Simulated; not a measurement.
# Be: energies, forces and stress near the listed structure

Aim: see how energy, forces, stress and gap of Be answer to moves of single atoms, swapped elements, distortions that keep the symmetry, other functionals. Nothing is relaxed unless a step says so.

Program: an electronic-structure code. Level of theory: DFT PBE, scalar-relativistic, plane waves, PAW. These are calculated values, not measurements.

1 further run of the same task is left out (it didn't finish).

## (1) Starting point

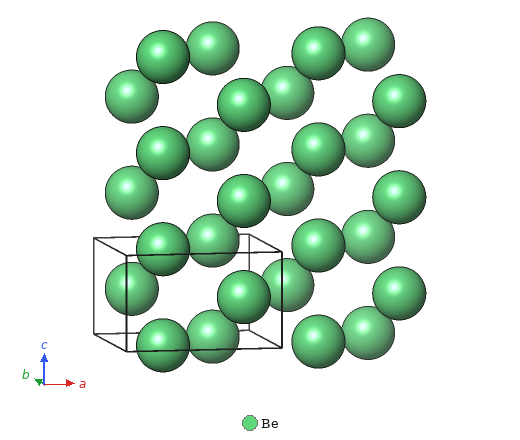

Start, viewed slightly off an axis; beryllium green. 2×1×3 cells are drawn. Atoms on the faces are drawn again on the opposite ones.

Structure file:

```cif
data_structure
_symmetry_space_group_name_H-M 'P4_2/mnm'
_symmetry_Int_Tables_number 136
_cell_length_a 3.7468
_cell_length_b 3.7468
_cell_length_c 2.2813
_cell_angle_alpha 90.000
_cell_angle_beta 90.000
_cell_angle_gamma 90.000
_cell_volume 32.03
loop_
_atom_site_label
_atom_site_type_symbol
_atom_site_symmetry_multiplicity
_atom_site_Wyckoff_symbol
_atom_site_fract_x
_atom_site_fract_y
_atom_site_fract_z
_atom_site_occupancy
Be1 Be 4 f 0.29741 0.29741 0.00000 1
```

The structure comes from the Materials Project (structure only).

## (2) A distortion that keeps the symmetry

What differs from the listed cell: strain xx, yy, zz, yz, xz, xy = +4.1, +4.1, +1.1, +0.0, +0.0, +0.0 %; atoms moved by 0.10 Å root mean square, at most 0.10 Å.

Input file input.yaml:

```yaml
crystal:
  lattice:
    - [3.9008829917, 0.0, 0.0]
    - [0.0, 3.9008829917, 0.0]
    - [0.0, 0.0, 2.3066478336]
  atoms:
    - { symbol: Be, position: [0.3162802147, 0.3162802147, 0.0] }
    - { symbol: Be, position: [0.6837197853, 0.6837197853, 0.0] }
    - { symbol: Be, position: [0.1837197853, 0.8162802147, 0.5] }
    - { symbol: Be, position: [0.8162802147, 0.1837197853, 0.5] }
basis:
  ecutwfc: 420
kpoints:
  mp_grid: { grid: [12, 12, 18] }
hamiltonian:
  xc: pbe
scf:
  occupations: { method: gaussian, width: 0.1 }
output:
  forces: true
  stress: true
  eigenvalues: true
  populations: true
```

Started as:

```console
$ dft run input.yaml --threads 1 --pin off --max-ram 1331MiB --backend cpu --events-out ev --progress --plain --runs-dir out
```

Log (excerpt; [...] marks lines left out):

```text
Warning: RAYON_NUM_THREADS=1 ignored (pool sized by the plan → 1); use --threads N
[...]
Pseudopotentials: kind: paw
Pseudopotential: Be, paw, valence charge 2, recommended cutoff 420 eV (normal), Be.paw
Functional definition: PBE
[...]
Crystal: 4 atoms, lattice volume = 35.100 Å³
Basis set: ecut = 420 eV, 671 PW (Γ), exchange–correlation on 54×54×32 points (8 copies of the dense FFT grid, shifted against one another)
Bands: 8, of which v1, the nominal top of the filled ones, is band 4 counted from 1 (3 counted from 0)
Symmetry: 16 space group operations
Space group: P42/mnm (ITA 136), of the structure as read, at distance tolerance 3.3e-5 Å
k-points: 280 of 2592
[...]
SCF iter   1: F=—  HF=-370.625632 eV  |F-HF|=—  |Δ(HF+E_count)|=         —  Δρ=1.24e-3  dr2=3.37e-4  ethr=1.77e-3  ⟨swp⟩=5.5  Hψ=16430  notcnv=0
[...]
SCF iter   6: F=-370.625773 eV  HF=-370.625773 eV  |F-HF|=2.96e-12  |Δ(HF+E_count)|=  2.93e-10  Δρ=1.60e-7  dr2=7.97e-12  ethr=5.76e-12  ⟨swp⟩=1.0  Hψ=6668  notcnv=0
[...]
SCF converged after 6 iterations
Free energy (F): -370.625773 eV
[...]
E sigma→0 (E₀):  -370.624915 eV
Entropy (-TS):   -0.001716 eV (-0.429 meV/atom)
Fermi energy:    6.903103 eV
[...]
--- Forces (eV/Å), atoms counted from 1 ---
  atom   1  Be    -0.60098558    -0.60098558    -0.00000000
  atom   2  Be     0.60098558     0.60098558     0.00000000
  atom   3  Be     0.60098558    -0.60098558     0.00000000
  atom   4  Be    -0.60098558     0.60098558    -0.00000000
[...]
--- Stress (GPa, compression-positive) ---
       -6.535114      -0.000000       0.000000
       -0.000000      -6.535114       0.000000
        0.000000       0.000000      -9.722271
  P = ⅓ Tr σ = -7.5975 GPa (-75.975 kbar)
--- Band table (eV; the first three rows and the last of 280) ---
  k-point 0: bands = ["-3.5875", "2.2081", "3.3456", "5.2753", "5.2753", "12.1421", "12.1421", "12.7753"]
[...]
--- Löwdin populations: 4 sites ---
  site symbol       q [e]
     0     Be      1.2722
     1     Be      1.2722
     2     Be      1.2722
     3     Be      1.2722
  spilling = 0.363919 (of n_electrons = 8.000000)
```

Wall time 12 s (1 thread of an x86-64 CPU, shared host); peak memory 0.37 GiB.

Site by site:

| atom | Löwdin electrons |
| --- | --- |
| Be1 | 1.27 |
| Be2 | 1.27 |
| Be3 | 1.27 |
| Be4 | 1.27 |

The Löwdin counts miss 2.91 of the 8 electrons, which the atomic orbitals do not span, so they are no charges.

## (3) A change within the space group

What differs from the listed cell: strain xx, yy, zz, yz, xz, xy = +1.9, +1.9, -4.1, +0.0, +0.0, +0.0 %; atoms moved by 0.03 Å root mean square, at most 0.03 Å.

Input file input.yaml:

```yaml
crystal:
  lattice:
    - [3.8173665076, 0.0, 0.0]
    - [0.0, 3.8173665076, 0.0]
    - [0.0, 0.0, 2.1873597024]
  atoms:
    - { symbol: Be, position: [0.3030696644, 0.3030696644, 0.0] }
    - { symbol: Be, position: [0.6969303356, 0.6969303356, 0.0] }
    - { symbol: Be, position: [0.1969303356, 0.8030696644, 0.5] }
    - { symbol: Be, position: [0.8030696644, 0.1969303356, 0.5] }
basis:
  ecutwfc: 420
kpoints:
  mp_grid: { grid: [12, 12, 18] }
hamiltonian:
  xc: pbe
scf:
  occupations: { method: gaussian, width: 0.1 }
output:
  forces: true
  stress: true
  eigenvalues: true
```

Started as:

```console
$ dft run input.yaml --threads 1 --pin off --max-ram 1331MiB --backend cpu --events-out ev --progress --plain --runs-dir out
```

Log (excerpt; [...] marks lines left out):

```text
Warning: RAYON_NUM_THREADS=1 ignored (pool sized by the plan → 1); use --threads N
[...]
[... 3 set-up lines as earlier in the session ...]
[...]
Crystal: 4 atoms, lattice volume = 31.875 Å³
Basis set: ecut = 420 eV, 639 PW (Γ), exchange–correlation on 54×54×30 points (8 copies of the dense FFT grid, shifted against one another)
Bands: 8, of which v1, the nominal top of the filled ones, is band 4 counted from 1 (3 counted from 0)
[... 1 set-up line as earlier in the session ...]
Space group: P42/mnm (ITA 136), of the structure as read, at distance tolerance 3.2e-5 Å
k-points: 280 of 2592
[...]
SCF iter   1: F=—  HF=-370.801763 eV  |F-HF|=—  |Δ(HF+E_count)|=         —  Δρ=1.33e-3  dr2=3.55e-4  ethr=1.77e-3  ⟨swp⟩=5.5  Hψ=16342  notcnv=0
[...]
SCF iter   6: F=-370.801766 eV  HF=-370.801766 eV  |F-HF|=1.14e-13  |Δ(HF+E_count)|=  1.02e-12  Δρ=6.07e-8  dr2=8.64e-13  ethr=1.00e-12  ⟨swp⟩=1.0  Hψ=5697  notcnv=0
[...]
SCF converged after 6 iterations
Free energy (F): -370.801766 eV
[...]
E sigma→0 (E₀):  -370.800707 eV
Entropy (-TS):   -0.002118 eV (-0.530 meV/atom)
Fermi energy:    7.770199 eV
[...]
--- Forces (eV/Å), atoms counted from 1 ---
  atom   1  Be    -0.04474704    -0.04474704     0.00000000
  atom   2  Be     0.04474704     0.04474704     0.00000000
  atom   3  Be     0.04474704    -0.04474704     0.00000000
  atom   4  Be    -0.04474704     0.04474704     0.00000000
[...]
--- Stress (GPa, compression-positive) ---
       -3.432440       0.000000       0.000000
        0.000000      -3.432440       0.000000
        0.000000       0.000000      11.205775
  P = ⅓ Tr σ = 1.4470 GPa (14.470 kbar)
--- Band table (eV; the first three rows and the last of 280) ---
  k-point 0: bands = ["-3.2514", "2.6556", "3.3985", "6.2987", "6.2987", "12.3878", "12.3878", "14.4700"]
[...]
```

It took 7.8 s on 1 thread of an x86-64 CPU, shared host; peak memory 0.37 GiB.

## (4) Variant: mp_grid.grid [10, 10, 14], dr2_threshold 1.0e-11

input.yaml, as its differences from that of step 3:

```diff
@@ -13,3 +13,3 @@
 kpoints:
-  mp_grid: { grid: [12, 12, 18] }
+  mp_grid: { grid: [10, 10, 14] }
 hamiltonian:
@@ -18,5 +18,6 @@
   occupations: { method: gaussian, width: 0.1 }
+  convergence: { dr2_threshold: 1.0e-11 }
 output:
   forces: true
+  eigenvalues: true
   stress: true
-  eigenvalues: true
```

Started as:

```console
$ dft run input.yaml --threads 1 --pin off --max-ram 1331MiB --backend cpu --events-out ev --progress --plain --runs-dir out
```

Log (excerpt; [...] marks lines left out):

```text
Warning: RAYON_NUM_THREADS=1 ignored (pool sized by the plan → 1); use --threads N
[...]
[... 3 set-up lines as earlier in the session ...]
[...]
Crystal: 4 atoms, lattice volume = 31.875 Å³
Basis set: ecut = 420 eV, 639 PW (Γ), exchange–correlation on 54×54×30 points (8 copies of the dense FFT grid, shifted against one another)
Bands: 8, of which v1, the nominal top of the filled ones, is band 4 counted from 1 (3 counted from 0)
[... 2 set-up lines as earlier in the session ...]
k-points: 168 of 1400
[...]
SCF iter   1: F=—  HF=-370.809663 eV  |F-HF|=—  |Δ(HF+E_count)|=         —  Δρ=1.49e-3  dr2=4.72e-4  ethr=1.77e-3  ⟨swp⟩=5.5  Hψ=9762  notcnv=0
[...]
SCF iter   6: F=-370.809650 eV  HF=-370.809650 eV  |F-HF|=5.68e-14  |Δ(HF+E_count)|=  3.98e-12  Δρ=7.73e-8  dr2=1.26e-12  ethr=1.00e-12  ⟨swp⟩=4.5  Hψ=4209  notcnv=0
[...]
SCF converged after 6 iterations
Free energy (F): -370.809650 eV
[...]
E sigma→0 (E₀):  -370.809138 eV
Entropy (-TS):   -0.001024 eV (-0.256 meV/atom)
Fermi energy:    7.787799 eV
[...]
--- Forces (eV/Å), atoms counted from 1 ---
  atom   1  Be    -0.03674765    -0.03674765     0.00000000
  atom   2  Be     0.03674765     0.03674765     0.00000000
  atom   3  Be     0.03674765    -0.03674765     0.00000000
  atom   4  Be    -0.03674765     0.03674765     0.00000000
[...]
--- Stress (GPa, compression-positive) ---
       -2.902794       0.000000       0.000000
        0.000000      -2.902794       0.000000
        0.000000       0.000000      10.183418
  P = ⅓ Tr σ = 1.4593 GPa (14.593 kbar)
--- Band table (eV; the first three rows and the last of 168) ---
  k-point 0: bands = ["-3.2515", "2.6542", "3.3996", "6.2984", "6.2984", "12.3875", "12.3875", "14.4697"]
[...]
```

Wall time 5 s (1 thread of an x86-64 CPU, shared host); peak memory 0.33 GiB.

| run | ending | energy change | pressure (GPa) | gap (eV) | force (eV/Å) | cycles | time |
| --- | --- | --- | --- | --- | --- | --- | --- |
| step 3 | converged | 0 | 1.4 | 0.00 | 0.06 | 6 | 7.8 s |
| variant | converged | -2.0 meV/atom | 1.5 | 0.00 | 0.05 | 6 | 5 s |

Changing the k-point mesh and convergence setting moves the energy by -2.0 meV/atom. The energy is not variational in the mesh, so the sign tells nothing. Of the settings changed, the mesh is the one that moves energies this far. Cost: 5 s against 7.8 s.

## (5) Functional and cell changed: r2SCAN

Against the listed cell: strain xx, yy, zz, yz, xz, xy = +4.1, +4.1, +2.6, +0.0, +0.0, +0.0 %; atoms moved by 0.06 Å root mean square, at most 0.06 Å.

Input file input.yaml:

```yaml
crystal:
  lattice:
    - [3.9005832466, 0.0, 0.0]
    - [0.0, 3.9005832466, 0.0]
    - [0.0, 0.0, 2.3406845312]
  atoms:
    - { symbol: Be, position: [0.2860846712, 0.2860846712, 0.0] }
    - { symbol: Be, position: [0.7139153288, 0.7139153288, 0.0] }
    - { symbol: Be, position: [0.2139153288, 0.7860846712, 0.5] }
    - { symbol: Be, position: [0.7860846712, 0.2139153288, 0.5] }
basis:
  ecutwfc: 500
kpoints:
  mp_grid: { grid: [12, 12, 18] }
hamiltonian:
  xc: r2scan
scf:
  occupations: { method: gaussian, width: 0.1 }
output:
  forces: true
  stress: true
  eigenvalues: true
  populations: true
```

Started as:

```console
$ dft run input.yaml --threads 1 --pin off --max-ram 1331MiB --backend cpu --events-out ev --progress --plain --runs-dir out
```

Log (excerpt; [...] marks lines left out):

```text
Warning: RAYON_NUM_THREADS=1 ignored (pool sized by the plan → 1); use --threads N
[...]
[... 1 set-up line as earlier in the session ...]
Pseudopotential: Be, paw, valence charge 2, recommended cutoff 500 eV (meta_gga), Be.paw
Functional definition: r2SCAN
[...]
Crystal: 4 atoms, lattice volume = 35.612 Å³
Basis set: ecut = 500 eV, 897 PW (Γ), exchange–correlation on 120×120×72 points (64 copies of the dense FFT grid, shifted against one another)
Bands: 8, of which v1, the nominal top of the filled ones, is band 4 counted from 1 (3 counted from 0)
[... 2 set-up lines as earlier in the session ...]
k-points: 280 of 2592
[...]
SCF iter   1: F=—  HF=-372.923805 eV  |F-HF|=—  |Δ(HF+E_count)|=         —  Δρ=3.29e-3  dr2=2.97e-3  dr2_τ=8.79e-2  ethr=1.77e-3  ⟨swp⟩=5.6  Hψ=16683  notcnv=0
[...]
SCF converged after 7 iterations
Free energy (F): -372.949863 eV
[...]
E sigma→0 (E₀):  -372.948800 eV
Entropy (-TS):   -0.002127 eV (-0.532 meV/atom)
Fermi energy:    7.104346 eV
[...]
--- Forces (eV/Å), atoms counted from 1 ---
  atom   1  Be     0.24566698     0.24566698    -0.00000000
  atom   2  Be    -0.24566698    -0.24566698     0.00000000
  atom   3  Be    -0.24566698     0.24566698     0.00000000
  atom   4  Be     0.24566698    -0.24566698    -0.00000000
[...]
--- Stress (GPa, compression-positive) ---
      -12.207946      -0.000000       0.000000
       -0.000000     -12.207946       0.000000
        0.000000       0.000000      -7.976480
  P = ⅓ Tr σ = -10.7975 GPa (-107.975 kbar)
--- Band table (eV; the first three rows and the last of 280) ---
  k-point 0: bands = ["-4.3889", "2.1138", "2.4554", "6.0035", "6.0035", "11.0531", "11.0531", "14.7483"]
[...]
--- Löwdin populations: 4 sites ---
  site symbol       q [e]
     0     Be      1.2704
     1     Be      1.2704
     2     Be      1.2704
     3     Be      1.2704
  spilling = 0.364804 (of n_electrons = 8.000000)
```

It took 24 s on 1 thread of an x86-64 CPU, shared host; peak memory 0.47 GiB.

Per atom:

| atom | Löwdin electrons |
| --- | --- |
| Be1 | 1.27 |
| Be2 | 1.27 |
| Be3 | 1.27 |
| Be4 | 1.27 |

The Löwdin counts miss 2.92 of the 8 electrons, which the atomic orbitals do not span, so they are no charges.

## (6) A single atom displaced

The change: atom 1 (Be) moved by 0.22 Å.

Input file input.yaml:

```yaml
crystal:
  lattice:
    - [3.746814, 0.0, 0.0]
    - [0.0, 3.746814, 0.0]
    - [0.0, 0.0, 2.28128]
  atoms:
    - { symbol: Be, position: [0.2506562797, 0.3170059838, 0.0528694417] }
    - { symbol: Be, position: [0.702592, 0.702592, 0.0] }
    - { symbol: Be, position: [0.202592, 0.797408, 0.5] }
    - { symbol: Be, position: [0.797408, 0.202592, 0.5] }
basis:
  ecutwfc: 420
kpoints:
  mp_grid: { grid: [10, 10, 16] }
hamiltonian:
  xc: pbe
scf:
  occupations: { method: gaussian, width: 0.1 }
output:
  forces: true
  stress: true
  eigenvalues: true
  populations: true
```

Started as:

```console
$ dft run input.yaml --threads 1 --pin off --max-ram 1331MiB --backend cpu --events-out ev --progress --plain --runs-dir out
```

Log (excerpt; [...] marks lines left out):

```text
Warning: RAYON_NUM_THREADS=1 ignored (pool sized by the plan → 1); use --threads N
[...]
[... 3 set-up lines as earlier in the session ...]
[...]
Crystal: 4 atoms, lattice volume = 32.026 Å³
Basis set: ecut = 420 eV, 615 PW (Γ), exchange–correlation on 54×54×32 points (8 copies of the dense FFT grid, shifted against one another)
Bands: 8, of which v1, the nominal top of the filled ones, is band 4 counted from 1 (3 counted from 0)
Symmetry: 1 space group operations
Space group: P1 (ITA 1), of the structure as read, at distance tolerance 3.2e-5 Å
k-points: 804 of 1600 (time reversal used)
[...]
SCF iter   1: F=—  HF=-370.695992 eV  |F-HF|=—  |Δ(HF+E_count)|=         —  Δρ=1.55e-3  dr2=5.82e-4  ethr=1.77e-3  ⟨swp⟩=5.5  Hψ=46866  notcnv=0
[...]
SCF converged after 6 iterations
Free energy (F): -370.696217 eV
[...]
E sigma→0 (E₀):  -370.695081 eV
Entropy (-TS):   -0.002273 eV (-0.568 meV/atom)
Fermi energy:    7.887446 eV
[...]
--- Forces (eV/Å), atoms counted from 1 ---
  atom   1  Be     1.07872626    -0.23378040    -0.92297356
  atom   2  Be    -0.08612608    -0.18357258     0.11053659
  atom   3  Be     0.02884981     0.59264634     0.40130817
  atom   4  Be    -1.02145061    -0.17529160     0.41112773
[...]
--- Stress (GPa, compression-positive) ---
       -1.995789       0.679095      -2.360071
        0.679095       4.612250      -0.070205
       -2.360071      -0.070205       1.069526
  P = ⅓ Tr σ = 1.2287 GPa (12.287 kbar)
--- Band table (eV; the first three rows and the last of 804) ---
  k-point 0: bands = ["-3.2794", "2.9432", "3.4123", "6.6523", "7.2215", "12.2518", "12.8737", "15.4460"]
[...]
--- Löwdin populations: 4 sites ---
  site symbol       q [e]
     0     Be      1.2752
     1     Be      1.2719
     2     Be      1.2727
     3     Be      1.2750
  spilling = 0.363163 (of n_electrons = 8.000000)
```

It took 43 s on 1 thread of an x86-64 CPU, shared host; peak memory 0.59 GiB.

By site:

```
atom  Löwdin electrons
 Be1              1.28
 Be2              1.27
 Be3              1.27
 Be4              1.27
```

The Löwdin counts miss 2.91 of the 8 electrons, which the atomic orbitals do not span, so they are no charges.

## (7) Substitution of an element, cell strained: Be → Ca, first probe

The change: Ca takes all sites of Be, and lengths are scaled by 1.500 as a first guess of the size; strain xx, yy, zz, yz, xz, xy = -2.6, -2.6, -4.1, +0.0, +0.0, +0.0 %; atoms moved by 0.25 Å root mean square, at most 0.25 Å.

Input file input.yaml:

```yaml
crystal:
  lattice:
    - [5.4748258827, 0.0, 0.0]
    - [0.0, 5.4748258827, 0.0]
    - [0.0, 0.0, 3.2820661296]
  atoms:
    - { symbol: Ca, position: [0.2502274633, 0.2502274633, 0.0] }
    - { symbol: Ca, position: [0.7497725367, 0.7497725367, 0.0] }
    - { symbol: Ca, position: [0.2497725367, 0.7502274633, 0.5] }
    - { symbol: Ca, position: [0.7502274633, 0.2497725367, 0.5] }
basis:
  ecutwfc: 420
kpoints:
  mp_grid: { grid: [4, 4, 6] }
hamiltonian:
  xc: pbe
scf:
  occupations: { method: gaussian, width: 0.1 }
output:
  forces: true
  stress: true
  eigenvalues: true
```

Started as:

```console
$ dft run input.yaml --threads 1 --pin off --max-ram 1331MiB --backend cpu --events-out ev --progress --plain --runs-dir out
```

Log (excerpt; [...] marks lines left out):

```text
[...]
SCF converged after 6 iterations
Free energy (F): -7264.185106 eV
[...]
E sigma→0 (E₀):  -7264.174611 eV
Entropy (-TS):   -0.020990 eV (-5.248 meV/atom)
Fermi energy:    9.806385 eV
[...]
--- Forces (eV/Å), atoms counted from 1 ---
  atom   1  Ca     0.00009114     0.00009114     0.00000000
  atom   2  Ca    -0.00009114    -0.00009114    -0.00000000
  atom   3  Ca    -0.00009114     0.00009114    -0.00000000
  atom   4  Ca     0.00009114    -0.00009114     0.00000000
[...]
--- Stress (GPa, compression-positive) ---
       18.905909       0.000000       0.000000
        0.000000      18.905909       0.000000
        0.000000       0.000000      23.542749
  P = ⅓ Tr σ = 20.4515 GPa (204.515 kbar)
--- Band table (eV; the first three rows and the last of 24) ---
  k-point 0: bands = ["-31.2342", "-31.1032", "-31.1032", "-30.9966", "-12.6899", "-12.6899", "-12.4686", "-12.4686", "-12.2222", "-12.0260", "-12.0260", "-11.8599", "-11.8599", "-11.8537", "-11.8186", "-11.8186", "5.0197", "8.4417", "8.4417", "8.6205", "9.2146", "10.3673", "10.3673", "11.9435"]
[...]
```

Run time: 4.4 s. Hardware: 1 thread of an x86-64 CPU, shared host; peak memory 0.36 GiB.

## (8) Substitution of an element, cell strained: Be → Ca

input.yaml, as its differences from that of step 7:

```diff
@@ -13,3 +13,3 @@
 kpoints:
-  mp_grid: { grid: [4, 4, 6] }
+  mp_grid: { grid: [8, 8, 12] }
 hamiltonian:
```

Started as:

```console
$ dft run input.yaml --threads 1 --pin off --max-ram 1331MiB --backend cpu --events-out ev --progress --plain --runs-dir out
```

Log (excerpt; [...] marks lines left out):

```text
Warning: RAYON_NUM_THREADS=1 ignored (pool sized by the plan → 1); use --threads N
[...]
[... 1 set-up line as earlier in the session ...]
Pseudopotential: Ca, paw, valence charge 10, recommended cutoff 420 eV (normal), Ca.paw
[... 1 set-up line as earlier in the session ...]
[...]
Crystal: 4 atoms, lattice volume = 98.376 Å³
Basis set: ecut = 420 eV, 1911 PW (Γ), exchange–correlation on 80×80×48 points (8 copies of the dense FFT grid, shifted against one another)
Bands: 24, of which v1, the nominal top of the filled ones, is band 20 counted from 1 (19 counted from 0)
[... 1 set-up line as earlier in the session ...]
Space group: P42/mnm (ITA 136), of the structure as read, at distance tolerance 4.6e-5 Å
k-points: 105 of 768
[...]
SCF iter   1: F=—  HF=-7264.191457 eV  |F-HF|=—  |Δ(HF+E_count)|=         —  Δρ=2.11e-3  dr2=4.36e-3  ethr=1.77e-3  ⟨swp⟩=5.9  Hψ=11037  notcnv=0
[...]
SCF iter   6: F=-7264.192865 eV  HF=-7264.192865 eV  |F-HF|=2.29e-10  |Δ(HF+E_count)|=   1.41e-8  Δρ=1.05e-6  dr2=1.52e-9  ethr=6.06e-11  ⟨swp⟩=2.2  Hψ=7749  notcnv=0
[...]
SCF converged after 6 iterations
Free energy (F): -7264.192865 eV
[...]
E sigma→0 (E₀):  -7264.185630 eV
Entropy (-TS):   -0.014471 eV (-3.618 meV/atom)
Fermi energy:    9.708849 eV
[...]
--- Forces (eV/Å), atoms counted from 1 ---
  atom   1  Ca     0.00000282     0.00000282     0.00000000
  atom   2  Ca    -0.00000282    -0.00000282    -0.00000000
  atom   3  Ca    -0.00000282     0.00000282    -0.00000000
  atom   4  Ca     0.00000282    -0.00000282     0.00000000
[...]
--- Stress (GPa, compression-positive) ---
       19.298708       0.000000       0.000000
        0.000000      19.298708       0.000000
        0.000000       0.000000      23.340728
  P = ⅓ Tr σ = 20.6460 GPa (206.460 kbar)
--- Band table (eV; the first three rows and the last of 105) ---
[... band rows left out ...]
[...]
```

Wall time 20 s (1 thread of an x86-64 CPU, shared host); peak memory 0.47 GiB.

## (9) All points side by side

```
step                                                case  energy (meV/atom)  pressure (GPa)  largest force (eV/Å)  gap on the mesh (eV)
   2                a distortion that keeps the symmetry               +0.0            -7.6                  0.85                  0.00
   3                     a change within the space group              -43.9             1.4                  0.06                  0.00
   5                 functional and cell changed: r2SCAN                n/a           -10.8                  0.35                  0.00
   6                             a single atom displaced             -17.5*             1.2                  1.44                  0.00
   8  substitution of an element, cell strained: Be → Ca                n/a            20.6                  0.00                  0.00
```

Energies are counted from step 2, with the smearing taken to zero; a star marks another k mesh, which can shift energies by itself, so starred rows don't rank against the others. Other atoms or functionals have another zero of energy (n/a). A gap of 0.00 means none on the mesh at this level.

What this shows: Among the distorted cells of the listed formula and level the largest force, 1.44 eV/Å, acts on Be1 in step 6. The distorted cells of the listed formula and level show no gap on the mesh.
